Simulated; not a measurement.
**Run report: Ti$_{5}$Al$_{11}$, single-point calculation**

The run: single-point calculation of Ti$_{5}$Al$_{11}$ (16 atoms in the cell). Method and program: DFT r2SCAN, scalar-relativistic, plane waves, PAW, no spin polarisation.

The structure derives from a Materials Project entry. Figures and captions count atoms from 1; the log counts them from 0 in places.

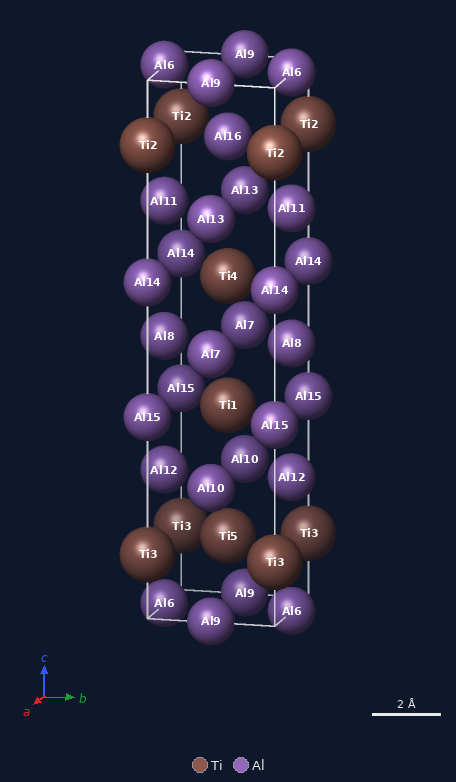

*The structure as given in the input (spheres-only view of the cell of the calculation, seen slightly off an axis; atoms are numbered from 1 in the order of the input). An atom can appear more than once, as a periodic image.*

**Input**
```yaml
crystal:
  lattice:
    - [3.90683164, 0.0, 0.0]
    - [0.0, 3.90683164, 0.0]
    - [0.0, 0.0, 16.40950586]
  atoms:
    - { symbol: Ti, position: [0.5, 0.5, 0.37641989] }
    - { symbol: Ti, position: [0.0, 0.0, 0.87959604] }
    - { symbol: Ti, position: [0.0, 0.0, 0.11914919] }
    - { symbol: Ti, position: [0.5, 0.5, 0.61679206] }
    - { symbol: Ti, position: [0.5, 0.5, 0.13379091] }
    - { symbol: Al, position: [0.5, 0.0, 0.00193078] }
    - { symbol: Al, position: [0.0, 0.5, 0.49844789] }
    - { symbol: Al, position: [0.5, 0.0, 0.49844789] }
    - { symbol: Al, position: [0.0, 0.5, 0.00193078] }
    - { symbol: Al, position: [0.0, 0.5, 0.25000873] }
    - { symbol: Al, position: [0.5, 0.0, 0.74939139] }
    - { symbol: Al, position: [0.5, 0.0, 0.25000873] }
    - { symbol: Al, position: [0.0, 0.5, 0.74939139] }
    - { symbol: Al, position: [0.0, 0.0, 0.62450941] }
    - { symbol: Al, position: [0.0, 0.0, 0.37426049] }
    - { symbol: Al, position: [0.5, 0.5, 0.87592541] }
basis:
  ecutwfc: 500
kpoints:
  mp_grid: { grid: [6, 6, 1] }
hamiltonian:
  xc: r2scan
scf:
  occupations: { method: gaussian, width: 0.1 }
output:
  forces: true
  stress: true
  eigenvalues: true
```

Machine: 4 threads of Arm Neoverse V2, 24 GiB of memory available, shared host.

Launched with:
```bash
dft run input.yaml --threads 4 --pin off --max-ram 10240MiB --backend cpu --events-out ev --progress --plain --runs-dir out
```

**Log**
```
Engine: dft, aarch64-unknown-linux-gnu
Pseudopotentials: kind: paw
Pseudopotential: Ti, paw, valence charge 12, recommended cutoff 500 eV (meta_gga), Ti.paw
Pseudopotential: Al, paw, valence charge 3, recommended cutoff 500 eV (meta_gga), Al.paw
Functional definition: r2SCAN
  parameter k0 = 0.174
  parameter k1 = 0.065
  parameter a1 = 4.9479
  exchange = r2scan_x(k0 = k0, k1 = k1, a1 = a1)
  correlation = r2scan_c
Crystal: 16 atoms, lattice volume = 250.464 Å³
Basis set: ecut = 500 eV, 6339 PW (Γ), exchange–correlation on 120×120×480 points (64 copies of the dense FFT grid, shifted against one another)
Bands: 63, of which v1, the nominal top of the filled ones, is band 47 counted from 1 (46 counted from 0)
Symmetry: 8 space group operations
Space group: P4mm (ITA 99), of the structure as read, at distance tolerance 6.3e-5 Å
k-points: 10 of 36
Non-local potential: Ti, projectors of the file, l = 0: 3, l = 1: 2, l = 2: 3, l = 3: 1
Non-local potential: Al, projectors of the file, l = 0: 2, l = 1: 2, l = 2: 1
PAW form: soft (Blöchl's): semilocal exchange-correlation on the pseudo side does not see the compensation charge
PAW frozen core: Ti, regenerated for the run's functional (the file was generated under x = pbe(κ = 0.804, μ = 0.2195149727645171), c = pbe(β = 0.06672455060314922))
PAW frozen core: Al, regenerated for the run's functional (the file was generated under x = pbe(κ = 0.804, μ = 0.2195149727645171), c = pbe(β = 0.06672455060314922))
PAW one-centre angular grid: Ti, 590 points (default); XC on 160 Gauss nodes
PAW one-centre angular grid: Al, 302 points (default); XC on 160 Gauss nodes
Initial density: superposition of atomic densities (neutral atoms: chi_scale 0, normalization atom), corrected by the library's trained network
Initial wavefunctions: pseudopotential atomic-orbital guess
Functional: x = r2scan, c = r2scan; τ floored in thin density (d = 2e-4 eV/Å³)
SCF iter   1: F=—  HF=-18473.419785 eV  |F-HF|=—  |Δ(HF+E_count)|=         —  Δρ=1.45e-2  dr2=3.83e0  dr2_τ=1.47e-1  ethr=1.77e-3  ⟨swp⟩=7.8  Hψ=3041  notcnv=0
preconditioner: auto → Kerker (q_TF=auto, 2.313 Å⁻¹)  [metal: Δε(μ)=0.034 eV  Ē_g=5.427 eV  σ=0.100 eV  W_gap=0.19  n_scr=60 (ndim 8)  ℏωp=17.1 eV  f_vac=0.000  D(μ)=9.39/eV (n_scr^D=84)]
SCF iter   2: F=—  HF=-18473.618518 eV  |F-HF|=—  |Δ(HF+E_count)|=   1.99e-1  Δρ=1.29e-2  dr2=8.29e-1  dr2_τ=5.03e-2  ethr=1.77e-3  ⟨swp⟩=3.0  Hψ=1007  notcnv=0  defer=74
SCF iter   3: F=—  HF=-18473.569681 eV  |F-HF|=—  |Δ(HF+E_count)|=   4.88e-2  Δρ=4.17e-3  dr2=6.10e-1  dr2_τ=3.16e-3  ethr=8.91e-4  ⟨swp⟩=2.7  Hψ=780  notcnv=0  defer=74
SCF iter   4: F=—  HF=-18473.558093 eV  |F-HF|=—  |Δ(HF+E_count)|=   1.16e-2  Δρ=2.89e-3  dr2=2.02e-1  dr2_τ=1.20e-3  ethr=6.56e-4  ⟨swp⟩=1.6  Hψ=601  notcnv=0  defer=74
SCF iter   5: F=—  HF=-18473.550589 eV  |F-HF|=—  |Δ(HF+E_count)|=   7.50e-3  Δρ=1.22e-3  dr2=2.01e-2  dr2_τ=4.81e-4  ethr=2.17e-4  ⟨swp⟩=1.4  Hψ=629  notcnv=0  defer=75
SCF iter   6: F=—  HF=-18473.549729 eV  |F-HF|=—  |Δ(HF+E_count)|=   8.60e-4  Δρ=5.56e-4  dr2=3.49e-3  dr2_τ=4.64e-5  ethr=2.16e-5  ⟨swp⟩=1.5  Hψ=615  notcnv=0  defer=75
SCF iter   7: F=—  HF=-18473.549707 eV  |F-HF|=—  |Δ(HF+E_count)|=   2.26e-5  Δρ=4.59e-4  dr2=2.90e-3  dr2_τ=5.63e-5  ethr=3.75e-6  ⟨swp⟩=2.0  Hψ=643  notcnv=0  defer=75
SCF iter   8: F=—  HF=-18473.549611 eV  |F-HF|=—  |Δ(HF+E_count)|=   9.56e-5  Δρ=1.32e-4  dr2=1.97e-4  dr2_τ=5.52e-6  ethr=3.12e-6  ⟨swp⟩=1.7  Hψ=562  notcnv=0  defer=75
SCF iter   9: F=—  HF=-18473.549599 eV  |F-HF|=—  |Δ(HF+E_count)|=   1.17e-5  Δρ=6.87e-5  dr2=4.19e-5  dr2_τ=6.35e-7  ethr=2.12e-7  ⟨swp⟩=1.9  Hψ=582  notcnv=0  defer=75
SCF iter  10: F=—  HF=-18473.549581 eV  |F-HF|=—  |Δ(HF+E_count)|=   1.79e-5  Δρ=4.72e-5  dr2=1.08e-5  dr2_τ=5.22e-7  ethr=4.50e-8  ⟨swp⟩=2.1  Hψ=720  notcnv=0  defer=75
SCF iter  11: F=—  HF=-18473.549581 eV  |F-HF|=—  |Δ(HF+E_count)|=   5.71e-7  Δρ=2.15e-5  dr2=7.88e-6  dr2_τ=1.73e-7  ethr=1.16e-8  ⟨swp⟩=2.0  Hψ=680  notcnv=0  defer=75
SCF iter  12: F=—  HF=-18473.549581 eV  |F-HF|=—  |Δ(HF+E_count)|=   1.51e-7  Δρ=9.24e-6  dr2=1.22e-6  dr2_τ=1.05e-8  ethr=8.48e-9  ⟨swp⟩=1.0  Hψ=550  notcnv=0  defer=75
SCF iter  13: F=—  HF=-18473.549581 eV  |F-HF|=—  |Δ(HF+E_count)|=   2.57e-9  Δρ=5.01e-6  dr2=3.07e-7  dr2_τ=5.39e-9  ethr=1.32e-9  ⟨swp⟩=1.1  Hψ=551  notcnv=0  defer=75
SCF iter  14: F=-18473.549581 eV  HF=-18473.549581 eV  |F-HF|=2.73e-8  |Δ(HF+E_count)|=  2.69e-10  Δρ=2.32e-6  dr2=3.22e-8  dr2_τ=1.49e-9  ethr=1.08e-10  ⟨swp⟩=11.6  Hψ=2547  notcnv=0
SCF 1 converged in 14 iterations: F = -18473.549581 eV  dr2 = 3.22e-8
  greatest PAW one-centre occupation: 1.001 electrons in one spin orbital (limit 2), on the Ti atom at site 2 (counted from 0), in its partial waves of l = 1
```

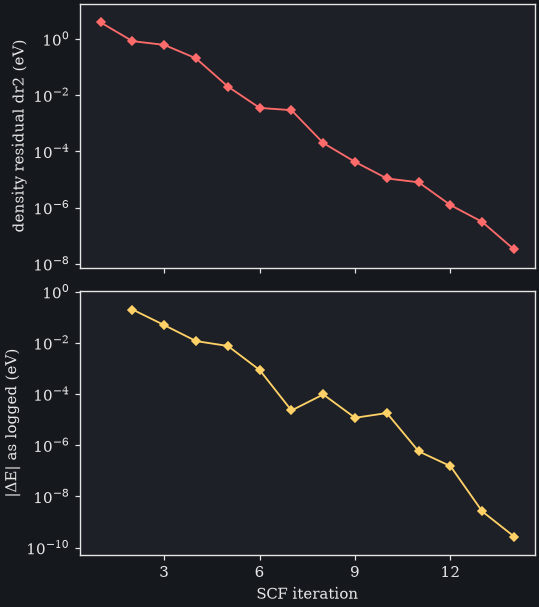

*Convergence of the self-consistent field: density residual dr2 and size of the energy change against the SCF iteration.*

The residual falls at every step.

```
SCF converged after 14 iterations
Free energy (F): -18473.549581 eV
Harris-Foulkes:  -18473.549581 eV  (|F-HF|=2.73e-8)
Internal energy: -18473.507950 eV  (E = F + TS)
E sigma→0 (E₀):  -18473.528765 eV
Entropy (-TS):   -0.041631 eV (-2.602 meV/atom)
Fermi energy:    10.392423 eV
--- Per-component energies (eV) ---
  E_band       = -847.712556
  E_kinetic    = 1633.370354
  E_local      = -6723.181676  (includes V_loc(G=0)·N_el)
  E_nonlocal   = 149.640253
  E_hartree    = 2997.568684
  E_xc         = -875.820661
  E_vxc        = -1016.074846  (∫ρ·V_xc dr)
  E_paw        = -10493.609657  (= ΣΔE_a)
  E_vpaw       = -945.601116  (= ΣTr[D̂ρ^β])
  E_aug_tail   = 0.000450  (compensation charges beyond the density's cutoff)
  E_vtau       = 58.998855  (kinetic-family band-sum trace: ∫τ·v_τ [+ j·A + Jᵃ·Aᵃ] dr)
  E_ewald      = -5159.547222
  E_core_change = -1.928474  (= ΣΔE_core)
  E_smearing   = -0.041631  (= −TS)
  E_closure    = 0.000000  (closes the sum)
  Σ components = -18473.549581   (vs F -18473.549581, Δ=0.00e0)
--- Forces (eV/Å), atoms counted from 1 ---
  atom   1  Ti     0.00000000     0.00000000    -0.07550173
  atom   2  Ti    -0.00000000     0.00000000    -0.06919625
  atom   3  Ti     0.00000000     0.00000000     0.03376660
  atom   4  Ti     0.00000000     0.00000000    -0.01475522
  atom   5  Ti     0.00000000     0.00000000     0.06016328
  atom   6  Al     0.00000000     0.00000000     0.01252851
  atom   7  Al     0.00000000     0.00000000    -0.00336813
  atom   8  Al    -0.00000000     0.00000000    -0.00336813
  atom   9  Al     0.00000000     0.00000000     0.01252851
  atom  10  Al     0.00000000     0.00000000     0.04008388
  atom  11  Al    -0.00000000     0.00000000     0.01509661
  atom  12  Al    -0.00000000     0.00000000     0.04008388
  atom  13  Al     0.00000000     0.00000000     0.01509661
  atom  14  Al     0.00000000     0.00000000    -0.01240068
  atom  15  Al    -0.00000000     0.00000000    -0.04185525
  atom  16  Al    -0.00000000     0.00000000    -0.00883729
  max |Σ_I F_I| component: 6.52e-5 eV/Å
--- Stress (GPa, compression-positive) ---
        0.044597       0.000000       0.000000
        0.000000       0.044597       0.000000
        0.000000       0.000000       0.239146
  P = ⅓ Tr σ = 0.1094 GPa (1.094 kbar)
--- Band table (eV; the first three rows and the last of 10) ---
  k-point 0: bands = ["-48.8243", "-48.6635", "-48.6031", "-48.4743", "-48.3209", "-24.1034", "-24.0556", "-24.0556", "-23.9188", "-23.9188", "-23.8899", "-23.8531", "-23.8531", "-23.8401", "-23.8260", "-23.8260", "-23.8194", "-23.6947", "-23.3252", "-23.3252", "-0.5822", "0.0167", "0.4239", "1.4422", "2.7152", "4.7183", "5.1611", "7.2709", "7.7220", "7.8590", "8.1784", "8.1898", "8.1906", "8.1906", "8.3365", "8.3365", "8.4960", "8.7898", "8.7898", "9.0291", "9.0291", "9.5187", "9.5604", "10.1569", "10.6739", "10.6739", "10.6850", "10.8469", "11.0312", "11.0858", "11.0858", "11.1308", "11.2681", "11.3172", "11.3172", "12.1227", "12.2845", "12.5709", "12.5741", "12.5741", "12.7684", "12.7684", "13.0501"]
  k-point 1: bands = ["-48.8241", "-48.6633", "-48.6028", "-48.4646", "-48.3303", "-24.1028", "-24.0616", "-24.0551", "-23.9248", "-23.9183", "-23.8893", "-23.8591", "-23.8527", "-23.8397", "-23.8193", "-23.7935", "-23.7894", "-23.7037", "-23.3636", "-23.3594", "-0.2908", "0.3014", "0.7093", "1.6859", "3.0013", "4.9160", "5.3823", "6.1454", "6.5739", "6.6826", "7.2127", "7.8680", "7.9729", "8.1585", "8.3635", "8.4385", "8.7008", "8.7591", "8.8800", "8.9521", "9.0898", "9.6657", "10.0562", "10.2366", "10.2665", "10.4297", "10.5538", "10.6552", "10.8155", "11.0209", "11.1524", "11.3225", "11.5074", "11.9282", "11.9846", "11.9978", "12.2668", "12.4070", "12.6106", "12.9422", "12.9935", "13.2255", "13.5968"]
  k-point 2: bands = ["-48.8236", "-48.6627", "-48.6023", "-48.4394", "-48.3550", "-24.1016", "-24.0737", "-24.0542", "-23.9368", "-23.9175", "-23.8880", "-23.8709", "-23.8518", "-23.8229", "-23.8129", "-23.7333", "-23.7042", "-23.7039", "-23.4636", "-23.4521", "0.5602", "1.1344", "1.5407", "2.4016", "3.6742", "3.9441", "4.5404", "4.7802", "5.1611", "5.7663", "6.3590", "6.9083", "7.9135", "8.0831", "8.5207", "8.5658", "8.8035", "8.8256", "9.0841", "9.1806", "9.2006", "9.6061", "9.8278", "10.0122", "10.0788", "10.7308", "10.7515", "10.9723", "11.1244", "11.1286", "11.2273", "11.3880", "11.5930", "11.7385", "11.8194", "12.2747", "12.4078", "12.6219", "12.7151", "12.8197", "13.0762", "13.1866", "13.3448"]
  k-point 9: bands = ["-48.8224", "-48.6615", "-48.6011", "-48.4162", "-48.3756", "-24.0985", "-24.0764", "-24.0764", "-23.9396", "-23.9396", "-23.9125", "-23.9125", "-23.8850", "-23.8736", "-23.8736", "-23.8169", "-23.7836", "-23.7403", "-23.2751", "-23.2751", "3.3240", "3.9653", "4.2532", "4.4562", "4.4562", "4.8134", "4.8134", "5.2092", "5.2092", "5.3877", "5.3877", "5.3899", "5.5128", "5.6387", "6.2405", "6.4790", "7.1504", "7.3481", "7.3481", "7.9162", "7.9162", "8.3237", "8.8235", "8.8235", "9.0668", "9.0668", "9.2839", "9.9983", "10.0598", "11.5232", "11.6272", "11.7907", "12.0425", "12.1007", "12.1298", "12.2553", "12.2618", "12.3588", "12.5836", "12.5998", "12.9335", "12.9335", "13.0072"]
```

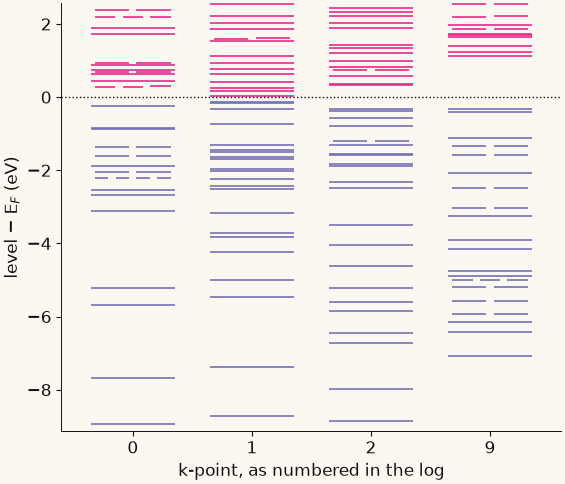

*Kohn–Sham levels near the Fermi level (dotted) at the few k-points that the log prints; levels within 0.02 eV of each other stand side by side.*

The system is metallic on the full mesh.

**Results in brief**

```csv
quantity,value
outcome,converged
space group (tolerance 0.01 Å),P4mm (99)
electrons treated,93
free energy,−18473.5496 eV
Fermi energy,10.392 eV
gap on the k-point mesh,none (metallic)
pressure,0.11 GPa
largest force (length of the vector),0.076 eV/Å
wall time,9.4 s (CPU time 37 s)
peak memory,0.99 GiB
```
